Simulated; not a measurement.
# BeSe: vibrational heat capacity

BeSe, cubic, space group F4̄3m (No. 216), with a = 5.178 Å. The phonons behind the curve were computed with PBE by linear response on a 4 × 4 × 4 mesh of wavevectors (a plane-wave cutoff of 420 eV and 8 × 8 × 8 k-points), at the computed lattice constants.

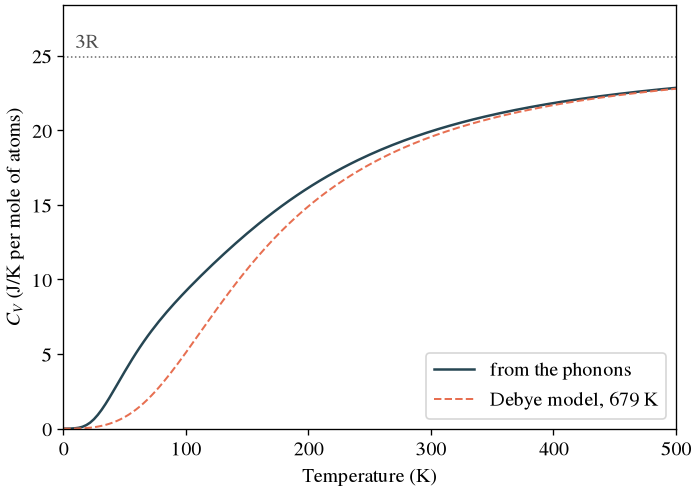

At 300 K the heat capacity is 19.9 J/K per mole of atoms, 80 % of the classical 3R = 24.9. Half of 3R is reached at 141 K and 90 % at 454 K. The highest phonon frequency is 597 cm⁻¹, which corresponds to 858 K: far below that temperature the stiffest modes are hardly excited. The dashed line is a Debye model with 679 K, taken from the second moment of the spectrum. It departs most near 81 K, where it is 4.4 J/K lower than the sum over the computed modes. All of this is harmonic, at constant volume.

Cost of the run (DFPT phonons, PBE, BeSe, 2 atoms, k-mesh 8×8×8, cutoff 420 eV, q-mesh 4×4×4): 2.4 min of wall time on 2 threads of Arm Neoverse V2, shared host.
